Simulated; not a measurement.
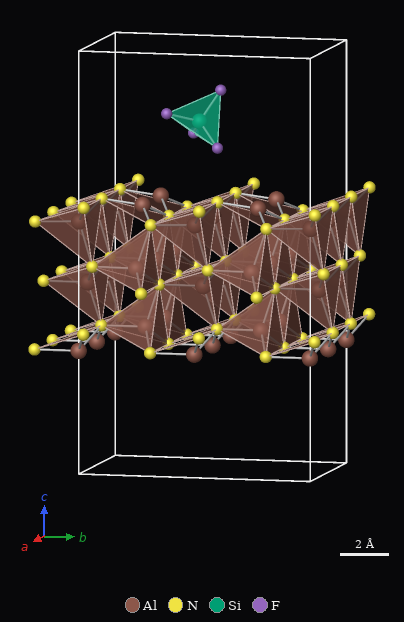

**Figure 1.** The structure as given in the input (polyhedral view of the cell of the calculation, with the vacuum cut short, seen slightly off an axis; polyhedra are completed across the faces of the cell). An atom can appear more than once, as a periodic image.

**Al24SiN24F4: geometry relaxation (part 1 of 4)**

The run: geometry relaxation of Al24SiN24F4 (slab, 53 atoms in the cell). Method and program: DFT PBE+D3(BJ), scalar-relativistic, plane waves, PAW, no spin polarisation.

The structure derives from an entry of the Crystallography Open Database. The input holds or restrains some coordinates. Forces given for the steps count only the free coordinates. It belongs to a series of runs on one base structure; here: 1 SiF4 a cell, tilted, over a top N site.

## Input
```yaml
crystal:
  lattice:
    - [6.2188310381, 0.0, 0.0]
    - [0.0, 9.95756912, 0.0]
    - [0.0, 0.0, 26.5782766044]
  atoms:
    - { symbol: Al, position: [0.5, 0.9992212452, 0.3009976952] }
    - { symbol: Al, position: [0.5, 0.4992212452, 0.3009976952] }
    - { symbol: Al, position: [0.0, 0.9992212452, 0.3009976952] }
    - { symbol: Al, position: [0.0, 0.4992212452, 0.3009976952] }
    - { symbol: "N", position: [0.5, 0.3082787548, 0.3009976952] }
    - { symbol: "N", position: [0.5, 0.8082787548, 0.3009976952] }
    - { symbol: "N", position: [0.0, 0.3082787548, 0.3009976952] }
    - { symbol: "N", position: [0.0, 0.8082787548, 0.3009976952] }
    - { symbol: Al, position: [0.75, 0.2492212452, 0.3347700483] }
    - { symbol: Al, position: [0.75, 0.7492212452, 0.3347700483] }
    - { symbol: Al, position: [0.25, 0.2492212452, 0.3347700483] }
    - { symbol: Al, position: [0.25, 0.7492212452, 0.3347700483] }
    - { symbol: "N", position: [0.75, 0.0582787548, 0.3347700483] }
    - { symbol: "N", position: [0.75, 0.5582787548, 0.3347700483] }
    - { symbol: "N", position: [0.25, 0.0582787548, 0.3347700483] }
    - { symbol: "N", position: [0.25, 0.5582787548, 0.3347700483] }
    - { symbol: Al, position: [0.75, 0.9992212452, 0.4023147547] }
    - { symbol: Al, position: [0.75, 0.4992212452, 0.4023147547] }
    - { symbol: Al, position: [0.25, 0.9992212452, 0.4023147547] }
    - { symbol: Al, position: [0.25, 0.4992212452, 0.4023147547] }
    - { symbol: "N", position: [0.75, 0.3082787548, 0.4023147547] }
    - { symbol: "N", position: [0.75, 0.8082787548, 0.4023147547] }
    - { symbol: "N", position: [0.25, 0.3082787548, 0.4023147547] }
    - { symbol: "N", position: [0.25, 0.8082787548, 0.4023147547] }
    - { symbol: Al, position: [0.0, 0.2482737915, 0.4342773815] }
    - { symbol: Al, position: [0.0, 0.7482737915, 0.4342773815] }
    - { symbol: Al, position: [0.5, 0.2482737915, 0.4342773815] }
    - { symbol: Al, position: [0.5, 0.7482737915, 0.4342773815] }
    - { symbol: "N", position: [0.0, 0.0580986718, 0.4351162708] }
    - { symbol: "N", position: [0.0, 0.5580986718, 0.4351162708] }
    - { symbol: "N", position: [0.5, 0.0580986718, 0.4351162708] }
    - { symbol: "N", position: [0.5, 0.5580986718, 0.4351162708] }
    - { symbol: Al, position: [0.0, 1.002190581, 0.5061604063] }
    - { symbol: Al, position: [0.0, 0.502190581, 0.5061604063] }
    - { symbol: Al, position: [0.5, 1.002190581, 0.5061604063] }
    - { symbol: Al, position: [0.5, 0.502190581, 0.5061604063] }
    - { symbol: "N", position: [0.0, 0.3113266576, 0.5037015949] }
    - { symbol: "N", position: [0.0, 0.8113266576, 0.5037015949] }
    - { symbol: "N", position: [0.5, 0.3113266576, 0.5037015949] }
    - { symbol: "N", position: [0.5, 0.8113266576, 0.5037015949] }
    - { symbol: Al, position: [0.25, 0.2363560458, 0.5275862434] }
    - { symbol: Al, position: [0.25, 0.7363560458, 0.5275862434] }
    - { symbol: Al, position: [0.75, 0.2363560458, 0.5275862434] }
    - { symbol: Al, position: [0.75, 0.7363560458, 0.5275862434] }
    - { symbol: "N", position: [0.25, 0.0599527422, 0.535646926] }
    - { symbol: "N", position: [0.25, 0.5599527422, 0.535646926] }
    - { symbol: "N", position: [0.75, 0.0599527422, 0.535646926] }
    - { symbol: "N", position: [0.75, 0.5599527422, 0.535646926] }
    - { symbol: Si, position: [0.6323024191, 0.4642773287, 0.6594585655] }
    - { symbol: F, position: [0.75, 0.5599527422, 0.6214312691] }
    - { symbol: F, position: [0.7867903274, 0.3462629412, 0.6745460749] }
    - { symbol: F, position: [0.4247337129, 0.4054072131, 0.6340844597] }
    - { symbol: F, position: [0.5676905539, 0.5454959798, 0.7077799829] }
basis:
  ecutwfc: 420
kpoints:
  mp_grid: { grid: [3, 2, 1] }
hamiltonian:
  xc: pbe
  dispersion: d3bj
scf:
  occupations: { method: gaussian, width: 0.05 }
output:
  forces: true
  eigenvalues: true
  write_density: true
  write_potential: true
  elf: true
  volumetric_format: npy
relax:
  adjacent_minimum: "off"
  f_tol: 0.04
  max_steps: 100
  constraints:
    - { sites: [0, 1, 2, 3, 4, 5, 6, 7, 8, 9, 10, 11, 12, 13, 14, 15, 16, 17, 18, 19, 20, 21, 22, 23] }
efield:
  axis: 3
  dipole_correction: true
  ramp_width: 0.04
```

Launch command:
```bash
dft run input.yaml --threads 4 --pin off --max-ram 10240MiB --backend cpu --events-out ev --progress --plain --runs-dir out
```

## What the program printed
```
Engine: dft, x86_64-unknown-linux-gnu
Pseudopotentials: kind: paw
Pseudopotential: Al, paw, valence charge 3, recommended cutoff 420 eV (normal), Al.paw
Pseudopotential: N, paw, valence charge 5, recommended cutoff 420 eV (normal), N.paw
Pseudopotential: Si, paw, valence charge 4, recommended cutoff 420 eV (normal), Si.paw
Pseudopotential: F, paw, valence charge 7, recommended cutoff 420 eV (normal), F.paw
Functional definition: PBE
  parameter kappa = 0.804
  parameter beta = 0.06672455060314922
  exchange = pbe_x(kappa = kappa, mu = beta*pi^2/3)
  correlation = pbe_c(beta = beta)
Crystal: 53 atoms, lattice volume = 1645.845 Å³
Basis set: ecut = 420 eV, 32269 PW (Γ), exchange–correlation on 90×144×360 points (8 copies of the dense FFT grid, shifted against one another)
Bands: 165, of which v1, the nominal top of the filled ones, is band 112 counted from 1 (111 counted from 0)
Symmetry: 1 space group operations
Space group: P1 (ITA 1), of the structure as read, at distance tolerance 1.2e-4 Å
k-points: 4 of 6 (time reversal used)
Non-local potential: Al, projectors of the file, l = 0: 2, l = 1: 2, l = 2: 1
Non-local potential: N, projectors of the file, l = 0: 2, l = 1: 2, l = 2: 1
Non-local potential: Si, projectors of the file, l = 0: 2, l = 1: 2, l = 2: 2
Non-local potential: F, projectors of the file, l = 0: 2, l = 1: 2, l = 2: 1
PAW form: soft (Blöchl's): semilocal exchange-correlation on the pseudo side does not see the compensation charge
PAW one-centre angular grid: Al, 110 points (default); XC on 64 Gauss nodes
PAW one-centre angular grid: N, 110 points (default); XC on 64 Gauss nodes
PAW one-centre angular grid: Si, 110 points (default); XC on 64 Gauss nodes
PAW one-centre angular grid: F, 110 points (default); XC on 64 Gauss nodes
Initial density: superposition of atomic densities (neutral atoms: chi_scale 0, normalization atom), corrected by the library's trained network
Initial wavefunctions: pseudopotential atomic-orbital guess
Functional: x = pbe(κ = 0.804, μ = 0.2195149727645171), c = pbe(β = 0.06672455060314922)
SCF iter   1: F=—  HF=-26046.617052 eV  |F-HF|=—  |Δ(HF+E_count)|=         —  Δρ=1.59e-3  dr2=4.76e-2  ethr=1.77e-3  p=-0.144 e·Å  D=-1.58e-2 V/Å  ΔV_dip=0.42 eV  dr2_dipole=1.30e-4  V_vac-E_F(+/−)=4.57/4.15 eV  ⟨swp⟩=7.8  Hψ=3554  notcnv=0  defer=133
efield: sawtooth ramp at fractional position 0.9844 (placed from the atoms, in the widest stretch of the axis that holds none; the zero of the levels goes with the place), width 0.0400; the density the first Hamiltonian is built on has a dipole p = -0.144 e·Å; the dipole correction subtracts the counter field D = -1.58e-2 V/Å, which shifts the + side's vacuum level by +0.42 eV against the − side's; the planar-averaged density in the ramp window peaks in size at 5.9e-6 e/Å³
preconditioner: auto → Resta (q_TF=auto, 1.957 Å⁻¹)  ε∞=2.3  [insulator: Δε(μ)=1.446 eV  Ē_g=11.637 eV  σ=0.050 eV  W_gap=1.00  n_scr=200 (ndim 8)  ℏωp=13.5 eV  f_vac=0.588  D(μ)=0.00/eV (n_scr^D=0)  ε∞_Penn≈2.3  vacuum switching on, ρ_ref=9.8e-3 e/Å³]
SCF iter   2: F=—  HF=-26046.621221 eV  |F-HF|=—  |Δ(HF+E_count)|=   4.17e-3  Δρ=9.19e-4  dr2=1.20e-2  ethr=2.12e-5  p=-0.148 e·Å  D=-1.63e-2 V/Å  ΔV_dip=0.43 eV  dr2_dipole=2.88e-5  V_vac-E_F(+/−)=4.65/4.21 eV  ⟨swp⟩=2.0  Hψ=1239  notcnv=0  defer=173
SCF iter   3: F=—  HF=-26046.621670 eV  |F-HF|=—  |Δ(HF+E_count)|=   4.49e-4  Δρ=4.55e-4  dr2=3.34e-3  ethr=5.34e-6  p=-0.139 e·Å  D=-1.53e-2 V/Å  ΔV_dip=0.41 eV  dr2_dipole=2.84e-6  V_vac-E_F(+/−)=4.60/4.19 eV  ⟨swp⟩=2.0  Hψ=842  notcnv=0  defer=173
SCF iter   4: F=—  HF=-26046.623326 eV  |F-HF|=—  |Δ(HF+E_count)|=   1.66e-3  Δρ=1.78e-4  dr2=6.00e-4  ethr=1.49e-6  p=-0.136 e·Å  D=-1.49e-2 V/Å  ΔV_dip=0.40 eV  dr2_dipole=9.13e-7  V_vac-E_F(+/−)=4.60/4.20 eV  ⟨swp⟩=2.0  Hψ=842  notcnv=0  defer=173
SCF iter   5: F=—  HF=-26046.623593 eV  |F-HF|=—  |Δ(HF+E_count)|=   2.67e-4  Δρ=4.93e-5  dr2=3.93e-5  ethr=2.68e-7  p=-0.134 e·Å  D=-1.47e-2 V/Å  ΔV_dip=0.39 eV  dr2_dipole=1.45e-7  V_vac-E_F(+/−)=4.59/4.20 eV  ⟨swp⟩=2.0  Hψ=965  notcnv=0  defer=175
SCF iter   6: F=-26046.623620 eV  HF=-26046.623618 eV  |F-HF|=1.65e-6  |Δ(HF+E_count)|=   2.51e-5  Δρ=2.25e-5  dr2=7.71e-6  ethr=1.75e-8  p=-0.134 e·Å  D=-1.47e-2 V/Å  ΔV_dip=0.39 eV  dr2_dipole=2.09e-9  V_vac-E_F(+/−)=4.60/4.20 eV  ⟨swp⟩=39.0  Hψ=9816  notcnv=0
SCF 1 converged in 6 iterations: F = -26046.623620 eV  dr2 = 7.71e-6
  greatest PAW one-centre occupation: 0.937 electrons in one spin orbital (limit 2), on the F atom at site 49 (counted from 0), in its partial waves of l = 0
relax step   1: F+E_penalty+E_count = -26046.62361961 eV  Δ(F+E_penalty+E_count) = +0.000e0 eV  max|allowed force component| = 1.636e0 eV/Å  Δτ_max = 0.0000 Å  (6 SCF iters, dr2 threshold 4.00e-5 eV, accepted)
Initial density: handed on by an earlier stage of this run
Initial wavefunctions: those handed on with the density
iter 1 solved again at ethr=7.79e-5 eV; its pass at ethr=3.10e-3 eV (dr2=1.74e-1 eV) is discarded
SCF iter   1: F=—  HF=-26046.952978 eV  |F-HF|=—  |Δ(HF+E_count)|=         —  Δρ=4.94e-3  dr2=1.76e-1  ethr=7.79e-5  p=-0.134 e·Å  D=-1.47e-2 V/Å  ΔV_dip=0.39 eV  dr2_dipole=1.70e-4  V_vac-E_F(+/−)=4.59/4.20 eV  ⟨swp⟩=2.0  Hψ=2474  notcnv=0  defer=167
efield: sawtooth ramp at fractional position 0.9844 (handed on by an earlier solve), width 0.0400; the density the first Hamiltonian is built on has a dipole p = -0.134 e·Å; the dipole correction subtracts the counter field D = -1.47e-2 V/Å, which shifts the + side's vacuum level by +0.39 eV against the − side's; the planar-averaged density in the ramp window peaks in size at 1.8e-7 e/Å³
preconditioner: auto → Resta (q_TF=auto, 1.957 Å⁻¹)  ε∞=2.3  [insulator: Δε(μ)=1.494 eV  Ē_g=11.588 eV  σ=0.050 eV  W_gap=1.00  n_scr=200 (ndim 8)  ℏωp=13.5 eV  f_vac=0.588  D(μ)=0.00/eV (n_scr^D=0)  ε∞_Penn≈2.3  vacuum switching on, ρ_ref=9.7e-3 e/Å³]
SCF iter   2: F=—  HF=-26046.920604 eV  |F-HF|=—  |Δ(HF+E_count)|=   3.24e-2  Δρ=2.42e-3  dr2=3.51e-2  ethr=7.79e-5  p=-0.121 e·Å  D=-1.33e-2 V/Å  ΔV_dip=0.35 eV  dr2_dipole=3.00e-5  V_vac-E_F(+/−)=4.56/4.20 eV  ⟨swp⟩=2.0  Hψ=937  notcnv=0  defer=167
SCF iter   3: F=—  HF=-26046.917898 eV  |F-HF|=—  |Δ(HF+E_count)|=   2.71e-3  Δρ=8.04e-4  dr2=6.68e-3  ethr=1.57e-5  p=-0.132 e·Å  D=-1.45e-2 V/Å  ΔV_dip=0.39 eV  dr2_dipole=7.57e-5  V_vac-E_F(+/−)=4.59/4.20 eV  ⟨swp⟩=2.0  Hψ=931  notcnv=0  defer=167
SCF iter   4: F=—  HF=-26046.916657 eV  |F-HF|=—  |Δ(HF+E_count)|=   1.24e-3  Δρ=2.07e-4  dr2=4.56e-4  ethr=2.98e-6  p=-0.123 e·Å  D=-1.35e-2 V/Å  ΔV_dip=0.36 eV  dr2_dipole=1.66e-7  V_vac-E_F(+/−)=4.56/4.20 eV  ⟨swp⟩=3.0  Hψ=1055  notcnv=0  defer=172
SCF iter   5: F=—  HF=-26046.916690 eV  |F-HF|=—  |Δ(HF+E_count)|=   3.21e-5  Δρ=8.63e-5  dr2=1.21e-4  ethr=2.03e-7  p=-0.122 e·Å  D=-1.34e-2 V/Å  ΔV_dip=0.36 eV  dr2_dipole=9.31e-9  V_vac-E_F(+/−)=4.56/4.20 eV  ⟨swp⟩=3.0  Hψ=1078  notcnv=0  defer=175
SCF iter   6: F=-26046.916676 eV  HF=-26046.916674 eV  |F-HF|=1.87e-6  |Δ(HF+E_count)|=   1.51e-5  Δρ=2.16e-5  dr2=4.52e-6  ethr=4.46e-8  p=-0.121 e·Å  D=-1.33e-2 V/Å  ΔV_dip=0.35 eV  dr2_dipole=4.81e-8  V_vac-E_F(+/−)=4.56/4.20 eV  ⟨swp⟩=26.2  Hψ=7860  notcnv=0
SCF 2 converged in 6 iterations: F = -26046.916676 eV  dr2 = 4.52e-6
[... from here on the iterations of each SCF are left out, up to the last one ...]
relax step   2: F+E_penalty+E_count = -26046.91667635 eV  Δ(F+E_penalty+E_count) = -2.931e-1 eV  max|allowed force component| = 7.144e-1 eV/Å  Δτ_max = 0.1946 Å  (6 SCF iters, dr2 threshold 1.00e-4 eV, accepted)
[... from here on the SCF iterations and repeated set-up lines of each step are left out, up to the last step ...]
SCF 3 converged in 5 iterations: F = -26047.031041 eV  dr2 = 1.95e-5
relax step   3: F+E_penalty+E_count = -26047.03104066 eV  Δ(F+E_penalty+E_count) = -1.144e-1 eV  max|allowed force component| = 4.589e-1 eV/Å  Δτ_max = 0.1948 Å  (5 SCF iters, dr2 threshold 3.19e-5 eV, accepted)
SCF 4 converged in 6 iterations: F = -26047.100973 eV  dr2 = 3.36e-6
relax step   4: F+E_penalty+E_count = -26047.10097255 eV  Δ(F+E_penalty+E_count) = -6.993e-2 eV  max|allowed force component| = 3.900e-1 eV/Å  Δτ_max = 0.1949 Å  (6 SCF iters, dr2 threshold 4.02e-5 eV, accepted)
SCF 5 converged in 6 iterations: F = -26047.162518 eV  dr2 = 1.91e-6
relax step   5: F+E_penalty+E_count = -26047.16251807 eV  Δ(F+E_penalty+E_count) = -6.155e-2 eV  max|allowed force component| = 2.440e-1 eV/Å  Δτ_max = 0.2000 Å  (6 SCF iters, dr2 threshold 6.28e-5 eV, accepted)
SCF 6 converged in 6 iterations: F = -26047.205264 eV  dr2 = 2.49e-6
relax step   6: F+E_penalty+E_count = -26047.20526399 eV  Δ(F+E_penalty+E_count) = -4.275e-2 eV  max|allowed force component| = 1.784e-1 eV/Å  Δτ_max = 0.2000 Å  (6 SCF iters, dr2 threshold 2.33e-5 eV, accepted)
SCF 7 converged in 6 iterations: F = -26047.241958 eV  dr2 = 2.02e-6
relax step   7: F+E_penalty+E_count = -26047.24195777 eV  Δ(F+E_penalty+E_count) = -3.669e-2 eV  max|allowed force component| = 3.279e-1 eV/Å  Δτ_max = 0.1976 Å  (6 SCF iters, dr2 threshold 1.25e-5 eV, accepted)
SCF 8 converged in 5 iterations: F = -26047.278340 eV  dr2 = 1.86e-5
relax step   8: F+E_penalty+E_count = -26047.27834022 eV  Δ(F+E_penalty+E_count) = -3.638e-2 eV  max|allowed force component| = 2.034e-1 eV/Å  Δτ_max = 0.2000 Å  (5 SCF iters, dr2 threshold 5.75e-5 eV, accepted)
SCF 9 converged in 6 iterations: F = -26047.310552 eV  dr2 = 2.13e-6
relax step   9: F+E_penalty+E_count = -26047.31055199 eV  Δ(F+E_penalty+E_count) = -3.221e-2 eV  max|allowed force component| = 2.244e-1 eV/Å  Δτ_max = 0.1947 Å  (6 SCF iters, dr2 threshold 1.59e-5 eV, accepted)
SCF 10 converged in 6 iterations: F = -26047.340868 eV  dr2 = 1.74e-6
relax step  10: F+E_penalty+E_count = -26047.34086848 eV  Δ(F+E_penalty+E_count) = -3.032e-2 eV  max|allowed force component| = 2.532e-1 eV/Å  Δτ_max = 0.1957 Å  (6 SCF iters, dr2 threshold 1.94e-5 eV, accepted)
SCF 11 converged in 5 iterations: F = -26047.369215 eV  dr2 = 2.56e-5
relax step  11: F+E_penalty+E_count = -26047.36921485 eV  Δ(F+E_penalty+E_count) = -2.835e-2 eV  max|allowed force component| = 2.578e-1 eV/Å  Δτ_max = 0.1943 Å  (5 SCF iters, dr2 threshold 6.41e-5 eV, accepted)
SCF 12 converged in 6 iterations: F = -26047.394362 eV  dr2 = 2.37e-6
relax step  12: F+E_penalty+E_count = -26047.39436167 eV  Δ(F+E_penalty+E_count) = -2.515e-2 eV  max|allowed force component| = 3.089e-1 eV/Å  Δτ_max = 0.1952 Å  (6 SCF iters, dr2 threshold 6.65e-5 eV, accepted)
SCF 13 converged in 6 iterations: F = -26047.419577 eV  dr2 = 2.35e-6
relax step  13: F+E_penalty+E_count = -26047.41957651 eV  Δ(F+E_penalty+E_count) = -2.521e-2 eV  max|allowed force component| = 3.836e-1 eV/Å  Δτ_max = 0.1951 Å  (6 SCF iters, dr2 threshold 9.54e-5 eV, accepted)
SCF 14 converged in 6 iterations: F = -26047.445886 eV  dr2 = 2.01e-6
relax step  14: F+E_penalty+E_count = -26047.44588552 eV  Δ(F+E_penalty+E_count) = -2.631e-2 eV  max|allowed force component| = 3.493e-1 eV/Å  Δτ_max = 0.1929 Å  (6 SCF iters, dr2 threshold 1.00e-4 eV, accepted)
SCF 15 converged in 6 iterations: F = -26047.486217 eV  dr2 = 2.80e-6
relax step  15: F+E_penalty+E_count = -26047.48621710 eV  Δ(F+E_penalty+E_count) = -4.033e-2 eV  max|allowed force component| = 3.961e-1 eV/Å  Δτ_max = 0.1951 Å  (6 SCF iters, dr2 threshold 1.00e-4 eV, accepted)
SCF 16 converged in 6 iterations: F = -26047.560050 eV  dr2 = 3.68e-6
relax step  16: F+E_penalty+E_count = -26047.56005041 eV  Δ(F+E_penalty+E_count) = -7.383e-2 eV  max|allowed force component| = 6.118e-1 eV/Å  Δτ_max = 0.1971 Å  (6 SCF iters, dr2 threshold 1.00e-4 eV, accepted)
SCF 17 converged in 6 iterations: F = -26047.717690 eV  dr2 = 5.73e-6
relax step  17: F+E_penalty+E_count = -26047.71769049 eV  Δ(F+E_penalty+E_count) = -1.576e-1 eV  max|allowed force component| = 9.498e-1 eV/Å  Δτ_max = 0.1955 Å  (6 SCF iters, dr2 threshold 1.00e-4 eV, accepted)
SCF 18 converged in 6 iterations: F = -26047.975439 eV  dr2 = 7.13e-6
```

Timing: the PBE+D3(BJ) relaxation behind this (53 atoms in its input) took 7.8 min of wall time on 4 threads of AMD EPYC 9R45 (Zen 5), with a peak memory of 4.1 GiB. The host was shared, so the time is rough. The program was a development build.
